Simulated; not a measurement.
# SiCl (doublet): the correlation ladder, cc-pVDZ

How much of the correlation energy of SiCl (doublet) does each wave-function method recover here?

Method: cc-pVDZ, core rule «outside noble gas», up to 10 orbitals frozen; program: unnamed code, Gaussian basis.

The runs, in order: UHF; CCSD(T) on ROHF; CCSD(T) on UHF; BCCD(T) on ROHF; CISD; CCSDT(Q) on ROHF; CCSDT(Q) on UHF; CISDTQ; CCSDTQ on ROHF; CCSDTQ on UHF; CASSCF and MRCISD+Q, 11 electrons in 8 orbitals; CASSCF and MRCISD+Q(relaxed), 11 electrons in 8 orbitals; CASSCF and NEVPT2, 11 electrons in 8 orbitals.

10 further runs of the same task are left out: 3 for a known fault of the program, 2 that didn't finish, 5 set aside as unsound or not needed.

### Step 1. What is computed

The geometry is a PBE0/def2-TZVP stationary point (not a proven minimum) of the parent state, kept for this charge and spin.

2 atoms, charge 0, spin multiplicity 2.

Atoms are counted from 1 here; the program's logs count them from 0.

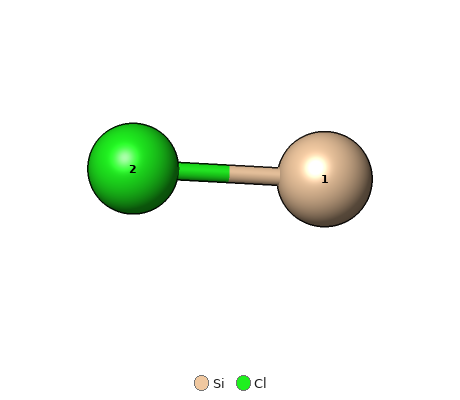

The structure; silicon light orange, chlorine green; atoms are numbered from 1 in the order of the file.

As a file:

```xyz
2

Si    0.0000    0.0000    0.0000
Cl    0.0000    0.0000    2.0579
```

In the tables R marks a restricted open-shell determinant and U an unrestricted one; 'valence' is the active space of 11 electrons in 8 orbitals; energies count from the table's Hartree-Fock row.

### Step 2. UHF

in.yaml

```yaml
crystal:
  periodic: [false, false, false]
  atoms:
    - {symbol: Si, position_ang: [0.000000, 0.000000, 0.000000]}
    - {symbol: Cl, position_ang: [0.000000, 0.000000, 2.057900]}
basis:
  gaussian: {orbitals: cc-pVDZ}
magnetization: {spin_polarized: true, initial_magnetization: 1}
hamiltonian: {xc: hf}
output: {orbitals: {seedname: orbitals}}
```

Run with:

```bash
$ dft run in.yaml --threads 1 --pin off --events-out ev --progress --plain --max-ram 4096MiB --backend cpu
```

The log of the run:

```text
Functional definition: HF
  name "HF"
  cite "Fock, Z. Phys. 61, 126 (1930) doi:10.1007/BF01340294"
  parent pbe
  exchange = exact_x
  correlation = 0
379 factors; integrals over basis functions are off by at most 1.0e-3 eV
mean field evaluation 1: about -20365.0655 eV, gradient 7.7e0 eV
mean field evaluation 2: about -20365.0685 eV, gradient 7.8e0 eV
mean field evaluation 4: about -20365.6457 eV, gradient 1.1e0 eV
mean field evaluation 8: about -20365.6709 eV, gradient 9.7e-4 eV
mean field evaluation 16: about -20365.5498 eV, gradient 9.7e-1 eV
mean field evaluation 32: about -20365.5566 eV, gradient 3.3e0 eV
mean field -20365.67093788 eV, -748.4246026194 hartree, gradient 2.3e-5 eV, S^2 0.768600; 0 other end points of the search recorded, 0 dependent functions left out
reference -20365.67093788 eV, -748.4246026194 hartree; 16, 15 occupied and 20, 21 virtual orbitals, 379 factors
Total energy: -20365.67093788 eV, -748.4246026194 hartree
```

It took 0.34 s on 1 thread of AMD EPYC 7R13, shared host.

From the report: ⟨S²⟩ of the determinant 0.769 (pure doublet: 0.75).

### Step 3. CCSD(T) on ROHF

in.yaml

```yaml
crystal:
  periodic: [false, false, false]
  atoms:
    - {symbol: Si, position_ang: [0.000000, 0.000000, 0.000000]}
    - {symbol: Cl, position_ang: [0.000000, 0.000000, 2.057900]}
basis:
  gaussian: {orbitals: cc-pVDZ}
magnetization: {spin_polarized: false, initial_magnetization: 1}
correlation: {method: ccsd_t, electrons: outside_noble_gas}
```

Same command.

The log of the run:

```text
Functional definition: HF
  name "HF"
  cite "Fock, Z. Phys. 61, 126 (1930) doi:10.1007/BF01340294"
  parent pbe
  exchange = exact_x
  correlation = 0
379 factors; integrals over basis functions are off by at most 1.0e-3 eV
mean field evaluation 1: about -20365.0501 eV, gradient 1.0e1 eV
mean field evaluation 2: about -20365.0531 eV, gradient 1.0e1 eV
mean field evaluation 4: about -20365.5436 eV, gradient 9.5e-1 eV
mean field evaluation 8: about -20365.5507 eV, gradient 4.4e-4 eV
mean field evaluation 16: about -20365.2749 eV, gradient 4.5e0 eV
mean field evaluation 32: about -20365.5507 eV, gradient 2.0e-2 eV
mean field -20365.55068096 eV, -748.4201832592 hartree, gradient 1.4e-6 eV, S^2 0.750000; 2 other end points of the search recorded, 0 dependent functions left out
mean field evaluation 64: about -20365.6696 eV, gradient 2.9e-1 eV
10 core orbitals not correlated: weight in the atoms' cores, before any rotation towards them, 1.000 or more for the frozen orbitals, at most 0.000 for the correlated occupied ones
reference -20365.55068096 eV, -748.4201832592 hartree; 6, 5 occupied and 20, 21 virtual orbitals, 379 factors
second order -5.31278252 eV of doubles, -0.06565822 eV of singles
cycle   1  -5.87362308 eV  change   -4.9e-1 eV  update   7.1e-2
cycle   2  -6.06522597 eV  change   -1.9e-1 eV  update   2.5e-2
cycle   3  -6.10300263 eV  change   -3.8e-2 eV  update   1.2e-2
cycle   4  -6.10163108 eV  change    1.4e-3 eV  update   3.6e-3
cycle   5  -6.10181464 eV  change   -1.8e-4 eV  update   1.1e-3
cycle   6  -6.10170470 eV  change    1.1e-4 eV  update   3.5e-4
cycle   7  -6.10161362 eV  change    9.1e-5 eV  update   1.3e-4
cycle   8  -6.10163550 eV  change   -2.2e-5 eV  update   3.9e-5
cycle   9  -6.10163448 eV  change    1.0e-6 eV  update   1.2e-5
perturbative correction -0.15825540 eV, -0.0058157788 hartree
Total energy: -20371.81057084 eV, -748.6502299693 hartree
```

It took 0.97 s on 1 thread of AMD EPYC 7R13, shared host.

From the report: correlation -6.2599 eV; T1 0.019; largest double amplitude 0.08.

### Step 4. CCSD(T) on UHF

in.yaml, as its differences from that of step 3:

```diff
@@ -7,3 +7,3 @@
   gaussian: {orbitals: cc-pVDZ}
-magnetization: {spin_polarized: false, initial_magnetization: 1}
+magnetization: {spin_polarized: true, initial_magnetization: 1}
 correlation: {method: ccsd_t, electrons: outside_noble_gas}
```

Same command.

The log of the run:

```text
Functional definition: HF
  name "HF"
  cite "Fock, Z. Phys. 61, 126 (1930) doi:10.1007/BF01340294"
  parent pbe
  exchange = exact_x
  correlation = 0
379 factors; integrals over basis functions are off by at most 1.0e-3 eV
mean field evaluation 1: about -20365.0655 eV, gradient 7.7e0 eV
mean field evaluation 2: about -20365.0685 eV, gradient 7.8e0 eV
mean field evaluation 4: about -20365.6457 eV, gradient 1.1e0 eV
mean field evaluation 8: about -20365.6709 eV, gradient 9.7e-4 eV
mean field evaluation 16: about -20365.6661 eV, gradient 1.4e-1 eV
mean field evaluation 32: about -20365.6668 eV, gradient 2.0e-1 eV
mean field -20365.67093788 eV, -748.4246026194 hartree, gradient 2.0e-6 eV, S^2 0.768600; 4 other end points of the search recorded, 0 dependent functions left out
10 core orbitals not correlated: weight in the atoms' cores, before any rotation towards them, 1.000 or more for the frozen orbitals, at most 0.000 for the correlated occupied ones
reference -20365.67093788 eV, -748.4246026194 hartree; 6, 5 occupied and 20, 21 virtual orbitals, 379 factors
second order -5.24342770 eV of doubles, -0.00000000 eV of singles
cycle   1  -5.73267377 eV  change   -4.9e-1 eV  update   7.2e-2
cycle   2  -5.94042881 eV  change   -2.1e-1 eV  update   2.8e-2
cycle   3  -5.98626855 eV  change   -4.6e-2 eV  update   1.3e-2
cycle   4  -5.98389330 eV  change    2.4e-3 eV  update   4.1e-3
cycle   5  -5.98433251 eV  change   -4.4e-4 eV  update   1.2e-3
cycle   6  -5.98434687 eV  change   -1.4e-5 eV  update   4.4e-4
cycle   7  -5.98425815 eV  change    8.9e-5 eV  update   1.6e-4
cycle   8  -5.98429531 eV  change   -3.7e-5 eV  update   5.1e-5
cycle   9  -5.98429715 eV  change   -1.8e-6 eV  update   1.8e-5
cycle  10  -5.98429588 eV  change    1.3e-6 eV  update   6.3e-6
perturbative correction -0.15505717 eV, -0.0056982460 hartree
Total energy: -20371.81029093 eV, -748.6502196825 hartree
```

Wall time 0.84 s (1 thread of AMD EPYC 7R13, shared host).

From the report: ⟨S²⟩ of the determinant 0.769 (pure doublet: 0.75); correlation -6.1394 eV; T1 0.018; largest double amplitude 0.08.

### Step 5. BCCD(T) on ROHF

in.yaml

```yaml
crystal:
  periodic: [false, false, false]
  atoms:
    - {symbol: Si, position_ang: [0.000000, 0.000000, 0.000000]}
    - {symbol: Cl, position_ang: [0.000000, 0.000000, 2.057900]}
basis:
  gaussian: {orbitals: cc-pVDZ}
magnetization: {spin_polarized: false, initial_magnetization: 1}
correlation: {method: bccd_t, electrons: outside_noble_gas}
```

Launched as before.

The log of the run:

```text
Functional definition: HF
  name "HF"
  cite "Fock, Z. Phys. 61, 126 (1930) doi:10.1007/BF01340294"
  parent pbe
  exchange = exact_x
  correlation = 0
379 factors; integrals over basis functions are off by at most 1.0e-3 eV
mean field evaluation 1: about -20365.0501 eV, gradient 1.0e1 eV
mean field evaluation 2: about -20365.0531 eV, gradient 1.0e1 eV
mean field evaluation 4: about -20365.5436 eV, gradient 9.5e-1 eV
mean field evaluation 8: about -20365.5507 eV, gradient 4.4e-4 eV
mean field evaluation 16: about -20365.2749 eV, gradient 4.5e0 eV
mean field evaluation 32: about -20365.5507 eV, gradient 2.0e-2 eV
mean field -20365.55068096 eV, -748.4201832592 hartree, gradient 1.4e-6 eV, S^2 0.750000; 2 other end points of the search recorded, 0 dependent functions left out
mean field evaluation 64: about -20365.6696 eV, gradient 2.9e-1 eV
10 core orbitals not correlated: weight in the atoms' cores, before any rotation towards them, 1.000 or more for the frozen orbitals, at most 0.000 for the correlated occupied ones
reference -20365.55068096 eV, -748.4201832592 hartree; 6, 5 occupied and 20, 21 virtual orbitals, 379 factors
second order -5.31278252 eV of doubles, -0.06565822 eV of singles
cycle   1  -5.88661060 eV  change   -5.1e-1 eV  update   7.1e-2
cycle   2  -6.06185370 eV  change   -1.8e-1 eV  update   2.4e-2
cycle   3  -6.09675611 eV  change   -3.5e-2 eV  update   1.3e-2
cycle   4  -6.09403594 eV  change    2.7e-3 eV  update   3.7e-3
cycle   5  -6.09390708 eV  change    1.3e-4 eV  update   1.2e-3
cycle   6  -6.09357428 eV  change    3.3e-4 eV  update   4.4e-4
cycle   7  -6.09339963 eV  change    1.7e-4 eV  update   1.4e-4
cycle   8  -6.09341218 eV  change   -1.3e-5 eV  update   4.1e-5
cycle   9  -6.09340681 eV  change    5.4e-6 eV  update   1.4e-5
cycle  10  -6.09340224 eV  change    4.6e-6 eV  update   5.8e-6
perturbative correction -0.16704496 eV, -0.0061387891 hartree
Total energy: -20371.81112816 eV, -748.6502504502 hartree
```

Wall time 1.1 s (1 thread of AMD EPYC 7R13, shared host).

From the report: correlation -6.2604 eV; largest double amplitude 0.08.

### Step 6. CISD

in.yaml, as its differences from that of step 5:

```diff
@@ -8,2 +8,2 @@
 magnetization: {spin_polarized: false, initial_magnetization: 1}
-correlation: {method: bccd_t, electrons: outside_noble_gas}
+correlation: {active_space: {ras: {orbitals: [5, 1, 20], electrons: 11, max_holes: 2, max_particles: 2}, fixed_orbitals: true}}
```

Launched as before.

The log of the run:

```text
Functional definition: HF
  name "HF"
  cite "Fock, Z. Phys. 61, 126 (1930) doi:10.1007/BF01340294"
  parent pbe
  exchange = exact_x
  correlation = 0
379 factors; integrals over basis functions are off by at most 1.0e-3 eV
mean field evaluation 1: about -20365.0501 eV, gradient 1.0e1 eV
mean field evaluation 2: about -20365.0531 eV, gradient 1.0e1 eV
mean field evaluation 4: about -20365.5436 eV, gradient 9.5e-1 eV
mean field evaluation 8: about -20365.5507 eV, gradient 4.4e-4 eV
mean field evaluation 16: about -20365.5507 eV, gradient 1.3e-6 eV
mean field -20365.55068096 eV, -748.4201832592 hartree, gradient 1.4e-6 eV, S^2 0.750000; 2 other end points of the search recorded, 0 dependent functions left out
reference -20365.55068096 eV, -748.4201832592 hartree; 16, 15 occupied and 20, 21 virtual orbitals, 379 factors
state -20371.18904917 eV, -748.6273894692 hartree
Total energy: -20371.18904917 eV, -748.6273894692 hartree
```

It took 1.1 s on 1 thread of AMD EPYC 7R13, shared host.

From the report: 7,006 determinants.

### Step 7. CCSDT(Q) on ROHF

in.yaml, as its differences from that of step 6:

```diff
@@ -8,2 +8,2 @@
 magnetization: {spin_polarized: false, initial_magnetization: 1}
-correlation: {active_space: {ras: {orbitals: [5, 1, 20], electrons: 11, max_holes: 2, max_particles: 2}, fixed_orbitals: true}}
+correlation: {method: ccsdt_q, electrons: outside_noble_gas}
```

The command is unchanged.

The log of the run:

```text
Functional definition: HF
  name "HF"
  cite "Fock, Z. Phys. 61, 126 (1930) doi:10.1007/BF01340294"
  parent pbe
  exchange = exact_x
  correlation = 0
672 factors; integrals over basis functions are off by at most 1.2e-7 eV
mean field evaluation 1: about -20365.0500 eV, gradient 1.0e1 eV
mean field evaluation 2: about -20365.0532 eV, gradient 1.0e1 eV
mean field evaluation 4: about -20365.5435 eV, gradient 9.5e-1 eV
mean field evaluation 8: about -20365.5508 eV, gradient 4.5e-4 eV
mean field evaluation 16: about -20365.2750 eV, gradient 4.5e0 eV
mean field evaluation 32: about -20365.5508 eV, gradient 2.0e-2 eV
mean field -20365.55075445 eV, -748.4201859598 hartree, gradient 1.4e-6 eV, S^2 0.750000; 2 other end points of the search recorded, 0 dependent functions left out
mean field evaluation 64: about -20365.6697 eV, gradient 2.9e-1 eV
10 core orbitals not correlated: weight in the atoms' cores, before any rotation towards them, 1.000 or more for the frozen orbitals, at most 0.000 for the correlated occupied ones
reference -20365.55075445 eV, -748.4201859598 hartree; 6, 5 occupied and 20, 21 virtual orbitals, 672 factors
second order -5.31280588 eV of doubles, -0.06565876 eV of singles
cycle   1  -5.87364754 eV  change   -4.9e-1 eV  update   8.0e-2
cycle   2  -6.14859781 eV  change   -2.7e-1 eV  update   3.6e-2
cycle   3  -6.28799613 eV  change   -1.4e-1 eV  update   2.3e-2
cycle   4  -6.27704160 eV  change    1.1e-2 eV  update   6.6e-3
cycle   5  -6.27870590 eV  change   -1.7e-3 eV  update   3.4e-3
cycle   6  -6.28069214 eV  change   -2.0e-3 eV  update   1.3e-3
cycle   7  -6.28028477 eV  change    4.1e-4 eV  update   6.5e-4
cycle   8  -6.28010492 eV  change    1.8e-4 eV  update   2.8e-4
cycle   9  -6.28026833 eV  change   -1.6e-4 eV  update   1.5e-4
cycle  10  -6.28025383 eV  change    1.5e-5 eV  update   7.4e-5
cycle  11  -6.28028819 eV  change   -3.4e-5 eV  update   3.7e-5
cycle  12  -6.28028126 eV  change    6.9e-6 eV  update   1.5e-5
cycle  13  -6.28027682 eV  change    4.4e-6 eV  update   5.8e-6
cycle  14  -6.28028202 eV  change   -5.2e-6 eV  update   2.7e-6
cycle  15  -6.28028457 eV  change   -2.6e-6 eV  update   1.2e-6
cycle  16  -6.28028498 eV  change   -4.1e-7 eV  update   6.0e-7
perturbative correction -0.01215245 eV, -0.0004465941 hartree
Total energy: -20371.84319187 eV, -748.6514287700 hartree
```

Wall time 7 s (1 thread of AMD EPYC 7R13, shared host).

From the report: correlation -6.2924 eV; T1 0.020; largest double amplitude 0.09.

### Step 8. CCSDT(Q) on UHF

in.yaml, as its differences from that of step 7:

```diff
@@ -7,3 +7,3 @@
   gaussian: {orbitals: cc-pVDZ}
-magnetization: {spin_polarized: false, initial_magnetization: 1}
+magnetization: {spin_polarized: true, initial_magnetization: 1}
 correlation: {method: ccsdt_q, electrons: outside_noble_gas}
```

The command is unchanged.

The log of the run:

```text
Functional definition: HF
  name "HF"
  cite "Fock, Z. Phys. 61, 126 (1930) doi:10.1007/BF01340294"
  parent pbe
  exchange = exact_x
  correlation = 0
672 factors; integrals over basis functions are off by at most 1.2e-7 eV
mean field evaluation 1: about -20365.0654 eV, gradient 7.7e0 eV
mean field evaluation 2: about -20365.0685 eV, gradient 7.8e0 eV
mean field evaluation 4: about -20365.6457 eV, gradient 1.1e0 eV
mean field evaluation 8: about -20365.6710 eV, gradient 9.8e-4 eV
mean field evaluation 16: about -20365.6660 eV, gradient 1.4e-1 eV
mean field evaluation 32: about -20365.6669 eV, gradient 2.0e-1 eV
mean field -20365.67101339 eV, -748.4246053944 hartree, gradient 2.0e-6 eV, S^2 0.768601; 4 other end points of the search recorded, 0 dependent functions left out
10 core orbitals not correlated: weight in the atoms' cores, before any rotation towards them, 1.000 or more for the frozen orbitals, at most 0.000 for the correlated occupied ones
reference -20365.67101339 eV, -748.4246053944 hartree; 6, 5 occupied and 20, 21 virtual orbitals, 672 factors
second order -5.24344889 eV of doubles, -0.00000000 eV of singles
cycle   1  -5.73269546 eV  change   -4.9e-1 eV  update   8.0e-2
cycle   2  -6.01986682 eV  change   -2.9e-1 eV  update   3.8e-2
cycle   3  -6.17220780 eV  change   -1.5e-1 eV  update   2.4e-2
cycle   4  -6.15718681 eV  change    1.5e-2 eV  update   6.8e-3
cycle   5  -6.15809924 eV  change   -9.1e-4 eV  update   3.4e-3
cycle   6  -6.16039078 eV  change   -2.3e-3 eV  update   1.4e-3
cycle   7  -6.16019723 eV  change    1.9e-4 eV  update   6.7e-4
cycle   8  -6.15998922 eV  change    2.1e-4 eV  update   3.0e-4
cycle   9  -6.16015128 eV  change   -1.6e-4 eV  update   1.6e-4
cycle  10  -6.16013066 eV  change    2.1e-5 eV  update   8.0e-5
cycle  11  -6.16017193 eV  change   -4.1e-5 eV  update   3.9e-5
cycle  12  -6.16016818 eV  change    3.7e-6 eV  update   1.6e-5
cycle  13  -6.16016168 eV  change    6.5e-6 eV  update   6.5e-6
cycle  14  -6.16016718 eV  change   -5.5e-6 eV  update   3.3e-6
cycle  15  -6.16017025 eV  change   -3.1e-6 eV  update   1.4e-6
cycle  16  -6.16017096 eV  change   -7.1e-7 eV  update   7.3e-7
perturbative correction -0.01361995 eV, -0.0005005239 hartree
Total energy: -20371.84480430 eV, -748.6514880256 hartree
```

Wall time 6 s (1 thread of AMD EPYC 7R13, shared host).

From the report: ⟨S²⟩ of the determinant 0.769 (pure doublet: 0.75); correlation -6.1738 eV; T1 0.019; largest double amplitude 0.09.

### Step 9. CISDTQ

in.yaml

```yaml
crystal:
  periodic: [false, false, false]
  atoms:
    - {symbol: Si, position_ang: [0.000000, 0.000000, 0.000000]}
    - {symbol: Cl, position_ang: [0.000000, 0.000000, 2.057900]}
basis:
  gaussian: {orbitals: cc-pVDZ}
magnetization: {spin_polarized: false, initial_magnetization: 1}
correlation: {active_space: {ras: {orbitals: [5, 1, 20], electrons: 11, max_holes: 4, max_particles: 4}, fixed_orbitals: true}}
```

Run with:

```bash
$ dft run in.yaml --threads 2 --pin off --events-out ev --progress --plain --max-ram 24576MiB --backend cuda --devices 0, --max-vram 18GiB
```

The log of the run:

```text
Functional definition: HF
  name "HF"
  cite "Fock, Z. Phys. 61, 126 (1930) doi:10.1007/BF01340294"
  parent pbe
  exchange = exact_x
  correlation = 0
379 factors; integrals over basis functions are off by at most 1.0e-3 eV
mean field evaluation 1: about -20365.0501 eV, gradient 1.0e1 eV
mean field evaluation 2: about -20365.0531 eV, gradient 1.0e1 eV
mean field evaluation 4: about -20365.5433 eV, gradient 9.5e-1 eV
mean field evaluation 8: about -20365.5507 eV, gradient 4.4e-4 eV
mean field evaluation 16: about -20365.5507 eV, gradient 1.3e-6 eV
mean field -20365.55068096 eV, -748.4201832592 hartree, gradient 1.4e-6 eV, S^2 0.750000; 2 other end points of the search recorded, 0 dependent functions left out
reference -20365.55068096 eV, -748.4201832592 hartree; 16, 15 occupied and 20, 21 virtual orbitals, 379 factors
state -20371.80865159 eV, -748.6501594382 hartree
Total energy: -20371.80865159 eV, -748.6501594382 hartree
```

Wall time 81 s (1 × H100 (card shared with other runs) with 2 threads of AMD EPYC 7R13, shared host); peak host memory 1.3 GiB.

From the report: 3,781,578 determinants.

### Step 10. CCSDTQ on ROHF

in.yaml, as its differences from that of step 9:

```diff
@@ -8,2 +8,2 @@
 magnetization: {spin_polarized: false, initial_magnetization: 1}
-correlation: {active_space: {ras: {orbitals: [5, 1, 20], electrons: 11, max_holes: 4, max_particles: 4}, fixed_orbitals: true}}
+correlation: {method: ccsdtq, electrons: outside_noble_gas}
```

Same command.

The log of the run:

```text
Functional definition: HF
  name "HF"
  cite "Fock, Z. Phys. 61, 126 (1930) doi:10.1007/BF01340294"
  parent pbe
  exchange = exact_x
  correlation = 0
672 factors; integrals over basis functions are off by at most 1.2e-7 eV
mean field evaluation 1: about -20365.0500 eV, gradient 1.0e1 eV
mean field evaluation 2: about -20365.0532 eV, gradient 1.0e1 eV
mean field evaluation 4: about -20365.5434 eV, gradient 9.5e-1 eV
mean field evaluation 8: about -20365.5508 eV, gradient 4.5e-4 eV
mean field evaluation 16: about -20365.2750 eV, gradient 4.5e0 eV
mean field evaluation 32: about -20365.5508 eV, gradient 2.0e-2 eV
mean field -20365.55075445 eV, -748.4201859598 hartree, gradient 1.4e-6 eV, S^2 0.750000; 2 other end points of the search recorded, 0 dependent functions left out
mean field evaluation 64: about -20365.6697 eV, gradient 2.9e-1 eV
10 core orbitals not correlated: weight in the atoms' cores, before any rotation towards them, 1.000 or more for the frozen orbitals, at most 0.000 for the correlated occupied ones
reference -20365.55075445 eV, -748.4201859598 hartree; 6, 5 occupied and 20, 21 virtual orbitals, 672 factors
second order -5.31280588 eV of doubles, -0.06565876 eV of singles
cycle   1  -5.87364924 eV  change   -4.9e-1 eV  update   8.0e-2
cycle   2  -6.16097216 eV  change   -2.9e-1 eV  update   3.7e-2
cycle   3  -6.29796715 eV  change   -1.4e-1 eV  update   2.5e-2
cycle   4  -6.28596479 eV  change    1.2e-2 eV  update   7.2e-3
cycle   5  -6.29087941 eV  change   -4.9e-3 eV  update   4.8e-3
cycle   6  -6.29456936 eV  change   -3.7e-3 eV  update   2.3e-3
cycle   7  -6.29360980 eV  change    9.6e-4 eV  update   1.1e-3
cycle   8  -6.29302157 eV  change    5.9e-4 eV  update   6.5e-4
cycle   9  -6.29325314 eV  change   -2.3e-4 eV  update   4.8e-4
cycle  10  -6.29338580 eV  change   -1.3e-4 eV  update   1.8e-4
cycle  11  -6.29340022 eV  change   -1.4e-5 eV  update   8.8e-5
cycle  12  -6.29341607 eV  change   -1.6e-5 eV  update   7.0e-5
cycle  13  -6.29339009 eV  change    2.6e-5 eV  update   2.8e-5
cycle  14  -6.29338877 eV  change    1.3e-6 eV  update   1.0e-5
cycle  15  -6.29339358 eV  change   -4.8e-6 eV  update   5.4e-6
cycle  16  -6.29339575 eV  change   -2.2e-6 eV  update   3.1e-6
cycle  17  -6.29339695 eV  change   -1.2e-6 eV  update   1.2e-6
Total energy: -20371.84415140 eV, -748.6514640320 hartree
```

It took 51 s on 1 × H100 (card shared with other runs) with 2 threads of AMD EPYC 7R13, shared host; peak host memory 0.88 GiB.

From the report: correlation -6.2934 eV; T1 0.020; largest double amplitude 0.09.

(Continued in part 2 of 2.)
